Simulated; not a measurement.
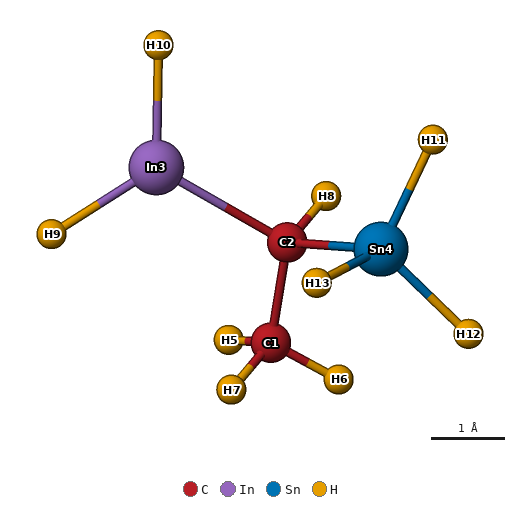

Fig. 1: The input geometry (ball-and-stick view, seen at a tilt; atoms are numbered from 1 in the order of the input). Sticks mark near contacts.

# C2H9InSn: molecular dynamics (part 1 of 2)

- system: C2H9InSn, SMILES C[CH]([InH2])[SnH3]
- method: RKS r2SCAN-rvv10/def2-SVP

The geometry comes from this level: PBE0-D4/def2-TZVP. Figures and captions count atoms from 1; the log counts them from 0 in places.

**The program's output**
```
Functional definition: r2SCAN+rVV10
  name "r2SCAN+rVV10"
  cite "Furness, Kaplan, Ning, Perdew & Sun, J. Phys. Chem. Lett. 11, 8208 (2020) doi:10.1021/acs.jpclett.0c02405"
  cite "Furness, Kaplan, Ning, Perdew & Sun, J. Phys. Chem. Lett. 11, 9248 (2020) doi:10.1021/acs.jpclett.0c03077"
  cite "Vydrov & Van Voorhis, J. Chem. Phys. 133, 244103 (2010) doi:10.1063/1.3521275"
  cite "Sabatini, Gorni & de Gironcoli, Phys. Rev. B 87, 041108(R) (2013) doi:10.1103/PhysRevB.87.041108"
  cite "Ning et al., Phys. Rev. B 106, 075422 (2022) doi:10.1103/PhysRevB.106.075422"
  parent "r2scan"
  parameter k0 = 0.174
  parameter k1 = 0.065
  parameter a1 = 4.9479
  exchange = r2scan_x(k0 = k0, k1 = k1, a1 = a1)
  correlation = r2scan_c + rvv10(11.95, 0.0093)
1445 factors; their error is unknown
mean field evaluation 1: about -13212.4320 eV, gradient 6.1e1 eV
mean field evaluation 2: about -13175.6933 eV, gradient 1.2e2 eV
mean field evaluation 4: about -13222.2614 eV, gradient 8.5e0 eV
mean field evaluation 8: about -13222.4545 eV, gradient 2.5e-1 eV
mean field evaluation 16: about -13222.4547 eV, gradient 1.4e-5 eV
mean field -13222.45466055 eV, -485.9162462734 hartree, gradient 1.4e-5 eV, S^2 0.000000; 0 other end points of the search recorded, 0 dependent functions left out
the calculation of the forces begins
reference -13222.45467793 eV, -485.9162469123 hartree; 32, 32 occupied and 93, 93 virtual orbitals, 1445 factors
md step     0: t =     0.00 fs  T =   923.1 K  F+E_penalty+E_count = -13222.45466055 eV  E_kin = 1.551120 eV  (28 SCF iters)
these checks for a lower state are left out or cut short: starts, cluster_reference, orbital_swaps, neighbouring_geometries, increment
1445 factors; their error is unknown
mean field -13222.36209625 eV, -485.9128445984 hartree, gradient 2.0e-5 eV, S^2 0.000000; 0 other end points of the search recorded, 0 dependent functions left out
the calculation of the forces begins
reference -13222.36211363 eV, -485.9128452368 hartree; 32, 32 occupied and 93, 93 virtual orbitals, 1445 factors
md step     1: t =     1.00 fs  T =   776.0 K  F+E_penalty+E_count = -13222.36209625 eV  E_kin = 1.303929 eV  (30 SCF iters)
[... from here on the SCF iterations and repeated set-up lines of each step are left out, up to the last step ...]
md step     2: t =     2.00 fs  T =   723.5 K  F+E_penalty+E_count = -13222.19309767 eV  E_kin = 1.215805 eV  (30 SCF iters)
md step     3: t =     3.00 fs  T =   595.5 K  F+E_penalty+E_count = -13222.05572926 eV  E_kin = 1.000592 eV  (30 SCF iters)
md step     4: t =     4.00 fs  T =   543.4 K  F+E_penalty+E_count = -13221.96215882 eV  E_kin = 0.913083 eV  (30 SCF iters)
md step     5: t =     5.00 fs  T =   463.8 K  F+E_penalty+E_count = -13221.88704788 eV  E_kin = 0.779285 eV  (30 SCF iters)
md step     6: t =     6.00 fs  T =   372.6 K  F+E_penalty+E_count = -13221.82200257 eV  E_kin = 0.626086 eV  (30 SCF iters)
md step     7: t =     7.00 fs  T =   332.1 K  F+E_penalty+E_count = -13221.80011880 eV  E_kin = 0.558067 eV  (30 SCF iters)
md step     8: t =     8.00 fs  T =   376.4 K  F+E_penalty+E_count = -13221.82049413 eV  E_kin = 0.632462 eV  (30 SCF iters)
md step     9: t =     9.00 fs  T =   383.2 K  F+E_penalty+E_count = -13221.85747217 eV  E_kin = 0.643897 eV  (30 SCF iters)
md step    10: t =    10.00 fs  T =   425.0 K  F+E_penalty+E_count = -13221.92818297 eV  E_kin = 0.714213 eV  (30 SCF iters)
md step    11: t =    11.00 fs  T =   505.7 K  F+E_penalty+E_count = -13222.03061151 eV  E_kin = 0.849774 eV  (30 SCF iters)
md step    12: t =    12.00 fs  T =   569.1 K  F+E_penalty+E_count = -13222.05185867 eV  E_kin = 0.956265 eV  (30 SCF iters)
md step    13: t =    13.00 fs  T =   555.6 K  F+E_penalty+E_count = -13221.94600691 eV  E_kin = 0.933619 eV  (30 SCF iters)
md step    14: t =    14.00 fs  T =   434.9 K  F+E_penalty+E_count = -13221.83044630 eV  E_kin = 0.730742 eV  (30 SCF iters)
md step    15: t =    15.00 fs  T =   434.8 K  F+E_penalty+E_count = -13221.83235615 eV  E_kin = 0.730687 eV  (29 SCF iters)
md step    16: t =    16.00 fs  T =   483.4 K  F+E_penalty+E_count = -13221.91972335 eV  E_kin = 0.812359 eV  (30 SCF iters)
md step    17: t =    17.00 fs  T =   506.8 K  F+E_penalty+E_count = -13221.99472733 eV  E_kin = 0.851622 eV  (30 SCF iters)
md step    18: t =    18.00 fs  T =   480.3 K  F+E_penalty+E_count = -13222.00855028 eV  E_kin = 0.807047 eV  (29 SCF iters)
md step    19: t =    19.00 fs  T =   375.8 K  F+E_penalty+E_count = -13221.95977030 eV  E_kin = 0.631411 eV  (30 SCF iters)
md step    20: t =    20.00 fs  T =   355.5 K  F+E_penalty+E_count = -13221.90323497 eV  E_kin = 0.597369 eV  (30 SCF iters)
md step    21: t =    21.00 fs  T =   353.7 K  F+E_penalty+E_count = -13221.89542122 eV  E_kin = 0.594373 eV  (30 SCF iters)
md step    22: t =    22.00 fs  T =   374.8 K  F+E_penalty+E_count = -13221.95470412 eV  E_kin = 0.629727 eV  (31 SCF iters)
md step    23: t =    23.00 fs  T =   447.6 K  F+E_penalty+E_count = -13222.00255796 eV  E_kin = 0.752110 eV  (30 SCF iters)
md step    24: t =    24.00 fs  T =   389.0 K  F+E_penalty+E_count = -13221.97938282 eV  E_kin = 0.653696 eV  (31 SCF iters)
md step    25: t =    25.00 fs  T =   416.5 K  F+E_penalty+E_count = -13221.95441993 eV  E_kin = 0.699804 eV  (30 SCF iters)
md step    26: t =    26.00 fs  T =   465.1 K  F+E_penalty+E_count = -13221.97898440 eV  E_kin = 0.781463 eV  (30 SCF iters)
md step    27: t =    27.00 fs  T =   488.9 K  F+E_penalty+E_count = -13222.02382462 eV  E_kin = 0.821561 eV  (30 SCF iters)
md step    28: t =    28.00 fs  T =   510.4 K  F+E_penalty+E_count = -13222.03468135 eV  E_kin = 0.857598 eV  (30 SCF iters)
md step    29: t =    29.00 fs  T =   489.4 K  F+E_penalty+E_count = -13221.97279509 eV  E_kin = 0.822429 eV  (30 SCF iters)
md step    30: t =    30.00 fs  T =   455.6 K  F+E_penalty+E_count = -13221.87734373 eV  E_kin = 0.765499 eV  (30 SCF iters)
md step    31: t =    31.00 fs  T =   373.3 K  F+E_penalty+E_count = -13221.80173238 eV  E_kin = 0.627244 eV  (30 SCF iters)
md step    32: t =    32.00 fs  T =   343.7 K  F+E_penalty+E_count = -13221.79147623 eV  E_kin = 0.577502 eV  (30 SCF iters)
md step    33: t =    33.00 fs  T =   396.2 K  F+E_penalty+E_count = -13221.84859808 eV  E_kin = 0.665789 eV  (30 SCF iters)
md step    34: t =    34.00 fs  T =   456.1 K  F+E_penalty+E_count = -13221.90906518 eV  E_kin = 0.766434 eV  (30 SCF iters)
md step    35: t =    35.00 fs  T =   511.1 K  F+E_penalty+E_count = -13221.91778097 eV  E_kin = 0.858841 eV  (30 SCF iters)
md step    36: t =    36.00 fs  T =   475.0 K  F+E_penalty+E_count = -13221.90649637 eV  E_kin = 0.798144 eV  (29 SCF iters)
md step    37: t =    37.00 fs  T =   499.5 K  F+E_penalty+E_count = -13221.90291757 eV  E_kin = 0.839300 eV  (30 SCF iters)
md step    38: t =    38.00 fs  T =   481.9 K  F+E_penalty+E_count = -13221.85170398 eV  E_kin = 0.809703 eV  (30 SCF iters)
md step    39: t =    39.00 fs  T =   387.5 K  F+E_penalty+E_count = -13221.73920261 eV  E_kin = 0.651118 eV  (30 SCF iters)
md step    40: t =    40.00 fs  T =   315.4 K  F+E_penalty+E_count = -13221.61207579 eV  E_kin = 0.529959 eV  (30 SCF iters)
md step    41: t =    41.00 fs  T =   272.1 K  F+E_penalty+E_count = -13221.53054363 eV  E_kin = 0.457303 eV  (30 SCF iters)
md step    42: t =    42.00 fs  T =   306.7 K  F+E_penalty+E_count = -13221.57048415 eV  E_kin = 0.515342 eV  (30 SCF iters)
md step    43: t =    43.00 fs  T =   367.4 K  F+E_penalty+E_count = -13221.71809204 eV  E_kin = 0.617434 eV  (30 SCF iters)
md step    44: t =    44.00 fs  T =   494.8 K  F+E_penalty+E_count = -13221.88565629 eV  E_kin = 0.831515 eV  (30 SCF iters)
md step    45: t =    45.00 fs  T =   617.9 K  F+E_penalty+E_count = -13221.98791060 eV  E_kin = 1.038352 eV  (30 SCF iters)
md step    46: t =    46.00 fs  T =   659.6 K  F+E_penalty+E_count = -13221.99754910 eV  E_kin = 1.108434 eV  (30 SCF iters)
md step    47: t =    47.00 fs  T =   603.8 K  F+E_penalty+E_count = -13221.96392195 eV  E_kin = 1.014537 eV  (29 SCF iters)
md step    48: t =    48.00 fs  T =   581.8 K  F+E_penalty+E_count = -13221.94936973 eV  E_kin = 0.977619 eV  (30 SCF iters)
md step    49: t =    49.00 fs  T =   593.9 K  F+E_penalty+E_count = -13221.93086139 eV  E_kin = 0.997910 eV  (30 SCF iters)
these checks for a lower state are left out or cut short: starts, cluster_reference, orbital_swaps, neighbouring_geometries, increment
1445 factors; their error is unknown
mean field -13221.88142079 eV, -485.8951801010 hartree, gradient 2.5e-5 eV, S^2 0.000000; 0 other end points of the search recorded, 0 dependent functions left out
the calculation of the forces begins
reference -13221.88143827 eV, -485.8951807434 hartree; 32, 32 occupied and 93, 93 virtual orbitals, 1445 factors
1445 factors; their error is unknown
mean field evaluation 416: about -13221.9113 eV, gradient 1.0e-1 eV
mean field -13221.88142079 eV, -485.8951801010 hartree, gradient 2.8e-5 eV, S^2 0.000000; 1 other end points of the search recorded, 0 dependent functions left out
the calculation of the forces begins
reference -13221.88143827 eV, -485.8951807434 hartree; 32, 32 occupied and 93, 93 virtual orbitals, 1445 factors
md step    50: t =    50.00 fs  T =   586.0 K  F+E_penalty+E_count = -13221.88142079 eV  E_kin = 0.984780 eV  (30 SCF iters)
```

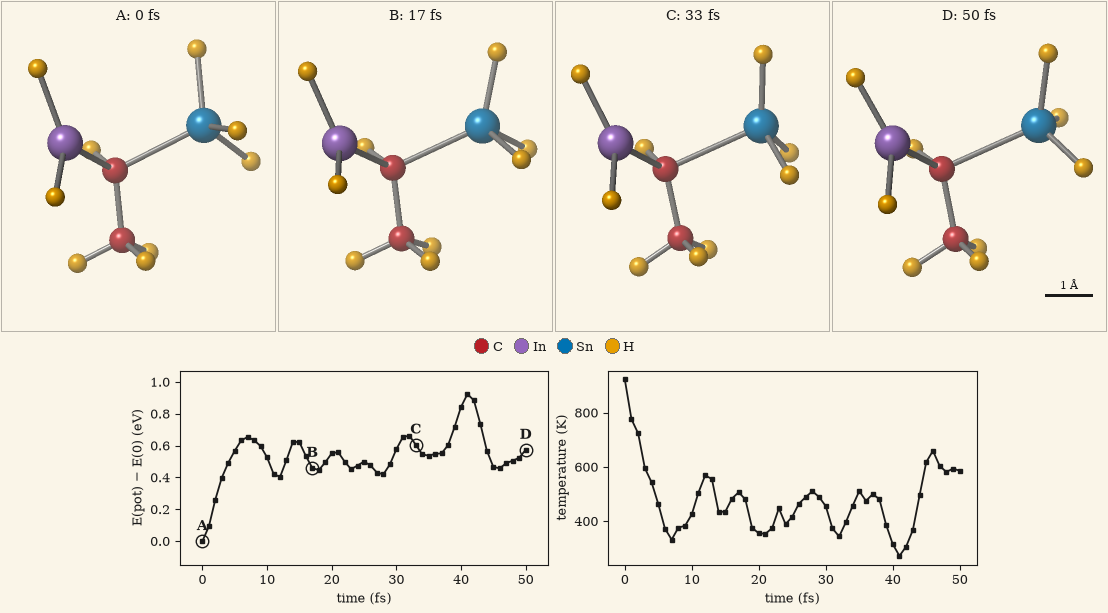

Fig. 2: Frames of the molecular dynamics (ball-and-stick, seen at a tilt) above the curves, on which the letters mark them. The trajectory kept here has 51 frames over 50 fs. The temperature starts at 923 K, ranges from 272 to 923 K and averages 467 K over the second half. The potential energy ends 0.573 eV above its first value. After an unweighted best fit of the last frame on the first, the root-mean-square displacement is 0.51 Å, and H12 has moved furthest (1.04 Å).

```
Total energy: -13221.88143827 eV, -485.8951807434 hartree
Atom 0 at    -1.161694     1.062666     0.488179 Å, force    -1.515912     0.284849    -1.541626 eV/Å
Atom 1 at    -0.229611     0.253443    -0.457115 Å, force     0.452260    -0.443634     1.840158 eV/Å
Atom 2 at     1.658896     1.188701    -0.919873 Å, force    -0.736250     0.774101     1.104460 eV/Å
Atom 3 at     0.048041    -1.732309     0.676863 Å, force    -1.558863     0.223932    -1.789265 eV/Å
Atom 4 at    -1.505489     2.033452     0.025514 Å, force     0.471523    -0.460083     0.006896 eV/Å
Atom 5 at    -2.172886     0.530341     0.583723 Å, force     1.147321     0.403920     0.582815 eV/Å
Atom 6 at    -0.717125     1.395140     1.440868 Å, force    -0.071457    -0.567826     0.106529 eV/Å
Atom 7 at    -0.636214     0.042546    -1.443850 Å, force    -0.577349    -0.334553    -0.272302 eV/Å
Atom 8 at     1.956657     2.595516     0.081348 Å, force     0.166517    -0.163597    -0.068066 eV/Å
Atom 9 at     2.500950     0.729169    -2.241926 Å, force     0.803583    -0.403490    -0.992143 eV/Å
Atom 10 at     1.316380    -2.734908     0.250598 Å, force     0.662560    -0.322499    -0.354697 eV/Å
Atom 11 at    -1.423504    -2.776984     0.280586 Å, force     0.922025     0.824495     0.558128 eV/Å
Atom 12 at     0.354635    -1.332959     2.260745 Å, force    -0.165957     0.184385     0.819112 eV/Å
Dipole moment:    -0.034744     0.072658    -0.051668 e Å
```

Timing: the run behind this (13 atoms in its input) took 81 s on 4 threads of AMD EPYC 9R45. The command was `dft run in.yaml --threads 4 --pin off --events-out ev --progress --plain --max-ram 10444MiB`. The host was shared with other jobs. The program was a development build.
